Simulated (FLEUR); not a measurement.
# Energy of SnAs along an even scaling of the cell

System: SnAs (2 atoms in the cell).
Method: Kohn-Sham DFT of a periodic cell, AM05, all-electron, no spin polarisation (FLEUR MaX-R8.1 (later development tree)).

The 5 runs differ only in the geometry, by an even scaling of the cell at fixed fractional positions. The structure derives from an entry of the Crystallography Open Database.

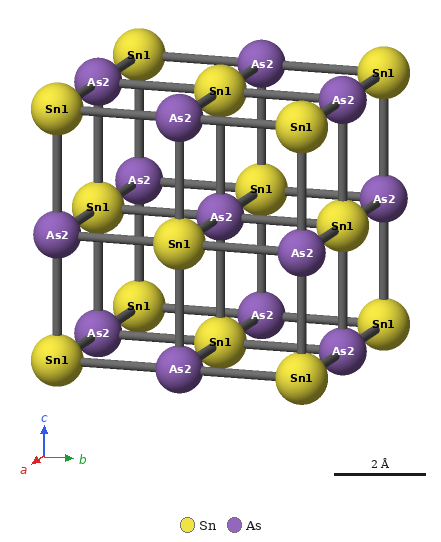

Figure 1. The structure of run 3 (ball-and-stick view of the cell 4 times as large as that of the calculation, set on its symmetry axes, seen slightly off an axis; atoms are numbered from 1 in the order of the input).

### Input of run 3
```
<?xml version="1.0" encoding="UTF-8" standalone="no"?>
<fleurInput fleurInputVersion="0.39">
   <comment>
      SnAs                                                                                                
   </comment>
   <calculationSetup>
      <cutoffs Kmax="4.19" Gmax="13.0" GmaxXC="13.0" numbands="0"/>
      <scfLoop itmax="60" minDistance="0.00001" maxIterBroyd="15" imix="Anderson" alpha="0.05" precondParam="0.0" spinf="2.0" sdNocoIR="T"/>
      <coreElectrons ctail="T" frcor="F" kcrel="0" coretail_lmax="0"/>
      <xcFunctional name="LibXC" relativisticCorrections="F">
         <LibXCName exchange="gga_x_am05" correlation="gga_c_am05"/>
      </xcFunctional>
      <magnetism jspins="1"/>
      <soc l_soc="F" theta="0.0" phi="0.0" spav="F"/>
      <expertModes spex="0" secvar="F"/>
      <geometryOptimization l_f="F" forcealpha="1.0" forcemix="BFGS" epsdisp="0.00001" epsforce="0.00001"/>
      <ldaU l_linMix="F" mixParam="0.05" spinf="1.0"/>
   </calculationSetup>
   <cell>
      <bzIntegration valenceElectrons="43.0" mode="hist" fermiSmearingEnergy="0.00183747">
         <kPointListSelection listName="default-1"/>
         <!-- k-points included here -->
         <xi:include xmlns:xi="http://www.w3.org/2001/XInclude" href="kpts.xml"> </xi:include>
      </bzIntegration>
      <!-- symmetry operations included here -->
      <xi:include xmlns:xi="http://www.w3.org/2001/XInclude" href="sym.xml"> </xi:include>
      <bulkLattice scale="1.0000000000">
         <bravaisMatrix>
            <row-1>    0.0000000000000000     5.3677670569262999     5.3677670569262999</row-1>
            <row-2>    5.3677670569262999     0.0000000000000000     5.3677670569262999</row-2>
            <row-3>    5.3677670569262999     5.3677670569262999     0.0000000000000000</row-3>
         </bravaisMatrix>
      </bulkLattice>
   </cell>
   <atomSpecies>
      <species name="Tin (Sn)" element="Sn" atomicNumber="50">
         <mtSphere radius="2.48" gridPoints="847" logIncrement="0.015"/>
         <atomicCutoffs lmax="10" lnonsphr="8"/>
         <electronConfig flipSpins="F">
            <coreConfig>(1s1/2) (2s1/2) (2p1/2) (2p3/2) (3s1/2) (3p1/2) (3p3/2) (3d3/2) (3d5/2)</coreConfig>
            <valenceConfig>(4s1/2) (4p1/2) (4p3/2) (5s1/2) (4d3/2) (4d5/2) (5p1/2) (5p3/2)</valenceConfig>
            <stateOccupation state="(5p1/2)" spinUp="0.333333" spinDown="0.333333"/>
            <stateOccupation state="(5p3/2)" spinUp="0.666667" spinDown="0.666667"/>
         </electronConfig>
         <energyParameters s="5" p="5" d="4" f="4"/>
         <lo type="SCLO" l="0" n="4" eDeriv="0"/>
         <lo type="SCLO" l="1" n="4" eDeriv="0"/>
         <lo type="SCLO" l="1" n="4" eDeriv="1"/>
         <lo type="SCLO" l="2" n="4" eDeriv="2"/>
         <lo type="SCLO" l="3" n="4" eDeriv="2"/>
      </species>
      <species name="Arsenic (As)" element="As" atomicNumber="33">
         <mtSphere radius="2.34" gridPoints="797" logIncrement="0.016"/>
         <atomicCutoffs lmax="10" lnonsphr="8"/>
         <electronConfig flipSpins="F">
            <coreConfig>(1s1/2) (2s1/2) (2p1/2) (2p3/2) (3s1/2)</coreConfig>
            <valenceConfig>(3p1/2) (3p3/2) (4s1/2) (3d3/2) (3d5/2) (4p1/2) (4p3/2)</valenceConfig>
            <stateOccupation state="(4p1/2)" spinUp="0.500000" spinDown="0.500000"/>
            <stateOccupation state="(4p3/2)" spinUp="1.000000" spinDown="1.000000"/>
         </electronConfig>
         <energyParameters s="4" p="4" d="3" f="4"/>
         <lo type="SCLO" l="1" n="3" eDeriv="0"/>
         <lo type="SCLO" l="1" n="3" eDeriv="1"/>
         <lo type="HELO" l="2" n="4" eDeriv="0"/>
         <lo type="HELO" l="2" n="4" eDeriv="1"/>
         <lo type="SCLO" l="0" n="4" eDeriv="2"/>
         <lo type="SCLO" l="3" n="4" eDeriv="2"/>
      </species>
   </atomSpecies>
   <atomGroups>
      <atomGroup species="Tin (Sn)">
         <relPos label="                   1">.0000000000 .0000000000 .0000000000</relPos>
         <force calculate="T" relaxXYZ="TTT"/>
      </atomGroup>
      <atomGroup species="Arsenic (As)">
         <relPos label="                   2">1.000/2.000 1.000/2.000 1.000/2.000</relPos>
         <force calculate="T" relaxXYZ="TTT"/>
      </atomGroup>
   </atomGroups>
   <output dos="F" band="F" slice="F">
      <checks vchk="F" cdinf="F"/>
      <bandDOS minEnergy="-.5*Htr" maxEnergy="0.5*Htr" sigma="0.015" storeEVData="T"/>
      <vacuumDOS vacdos="F" integ="F" star="F" nstars="0" locx1="0.0" locy1="0.0" locx2="0.0" locy2="0.0" nstm="0" tworkf="0.0"/>
      <unfoldingBand unfoldBand="F" supercellX="1" supercellY="1" supercellZ="1"/>
      <plotting iplot="0" polar="F">
         <plot TwoD="T" vec1="  1.0  0.0  0.0" vec2="  0.0  1.0  0.0" vec3="  0.0  0.0  1.0" zero="  0.0  0.0  0.0" file="plot"/>
      </plotting>
      <chargeDensitySlicing numkpt="0" minEigenval="0.0" maxEigenval="0.0" nnne="0" pallst="F"/>
      <specialOutput eonly="F"/>
      <moessbauerParams electricFieldGradient="T" isomerShift="T" coreHyperfine="T" valenceHyperfine="T"/>
      <magneticCircularDichroism mcd="F" energyLo="-10.0" energyUp="0.0"/>
   </output>
  <!-- We include the file relax.xml here to enable relaxations (see documentation) -->
  <xi:include xmlns:xi="http://www.w3.org/2001/XInclude" href="relax.xml"> <xi:fallback/> </xi:include>
</fleurInput>
```

Command:
```bash
inpgen -f crystal.txt -profile fastHighL; fleur_MPI
```

Lattice vectors (Å) and fractional positions of run 3:
```
   0.000000    2.840500    2.840500
   2.840500    0.000000    2.840500
   2.840500    2.840500    0.000000
Sn  0.000000  0.000000  0.000000
As  0.500000  0.500000  0.500000
```

Run 4 has the same physical settings and fractional positions; its lattice vectors (Å) are:
```
   0.000000    2.877879    2.877879
   2.877879    0.000000    2.877879
   2.877879    2.877879    0.000000
```

### Results, with one run withheld

| run | volume per atom (Å³) | free energy per atom, from the lowest run given (meV) |
| --- | --- | --- |
| 1 | 21.543 | 32.28 |
| 2 | 22.002 | 16.26 |
| 3 | 22.918 | 0.00 |
| 4 | 23.835 | ? |
| 5 | 24.294 | 6.79 |

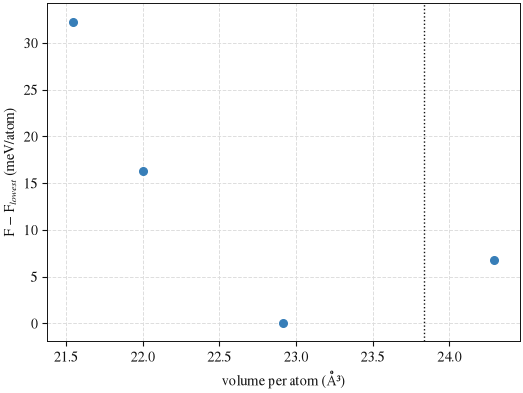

Figure 2. Free energy per atom of the runs given; the dotted line marks run 4.

Estimate the energy of run 4 from the others.

A quadratic polynomial in V^(−2/3) (the Birch–Murnaghan form), fitted to the 4 runs given, misses them by at most 0.09 meV per atom. With x = V^(−2/3) − 0.12492 Å⁻², it reads F = 2.8136 + 3681.2 x + 7.6794e+05 x² (meV per atom). At run 4 it gives 0.84 meV per atom, and the run itself gives 0.93. The fit has its minimum at 23.317 Å³ per atom, where V d²F/dV² gives 70.4 GPa: the bulk modulus at this level, since symmetry fixes the shape and the positions.

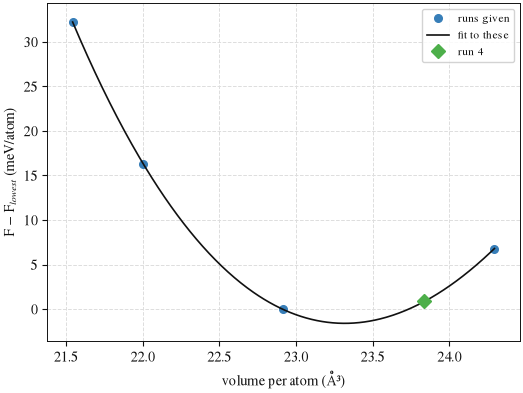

Figure 3. The fit and the withheld run.

### Output (run 4)
```
Welcome to FLEUR        (www.flapw.de)
      MaX-Release 8.1          (www.max-centre.eu)
 func_ids         135         120         135         120
The functional 'Armiento & Mattsson 05' is an exchange functional, it belongs to the 'GGA' family and is defined in the reference(s):
[1] R. Armiento and A. E. Mattsson.,  Phys. Rev. B 72, 085108 (2005)
[2] A. E. Mattsson, R. Armiento, J. Paier, G. Kresse, J. M. Wills, and T. R. Mattsson.,  J. Chem. Phys. 128, 084714 (2008)
The functional 'Armiento & Mattsson 05' is a correlation functional, it belongs to the 'GGA' family and is defined in the reference(s):
[1] R. Armiento and A. E. Mattsson.,  Phys. Rev. B 72, 085108 (2005)
[2] A. E. Mattsson, R. Armiento, J. Paier, G. Kresse, J. M. Wills, and T. R. Mattsson.,  J. Chem. Phys. 128, 084714 (2008)
 Using same functional for VXC and EXC

 ========== k-point set info ==========
 Selected k-point list: default-1
 k-point list type: mesh
 8 x 8 x 8
 Number of k points: 29

 ------------Calculation Setup---------------------------
 Number of MPI-tasks      :            1
 Number of PE/node        :            1
 Number of OMP-threads    :            1
 Most efficient MPI parallelization for:
           1          29
 Additional eigenvalue parallelization possible
 Number of basis functions:          499
 Approximate size of matrices (H+S) per k-point:         0.004 GB
 --------------------------------------------------------

 Iteration:     1   Distance:       5.92995829 me/bohr^3

 Iteration:     2   Distance:       5.54287989 me/bohr^3

 Iteration:     3   Distance:       2.63254313 me/bohr^3

 Iteration:     4   Distance:       0.91318719 me/bohr^3

 Iteration:     5   Distance:       0.71373345 me/bohr^3

 Iteration:     6   Distance:       0.12365649 me/bohr^3

 Iteration:     7   Distance:       0.07326902 me/bohr^3

 Iteration:     8   Distance:       0.04492149 me/bohr^3

 Iteration:     9   Distance:       0.00383123 me/bohr^3

 Iteration:    10   Distance:       0.00417491 me/bohr^3

 Iteration:    11   Distance:       0.00046054 me/bohr^3

 Iteration:    12   Distance:       0.00012303 me/bohr^3

 Iteration:    13   Distance:       0.00005813 me/bohr^3

 Iteration:    14   Distance:       0.00001667 me/bohr^3

 Iteration:    15   Distance:       0.00000563 me/bohr^3

 ********************************************************************
 Run finished successfully
 Stop message:
   all done
 ********************************************************************
```

Timing: 5 timed runs behind this (AM05 equation of state; inputs of 2 atoms) took 34 to 46 s of wall time each (median 38 s), on one thread of Arm Neoverse V1. The hosts were shared with other jobs, which can slow a run.
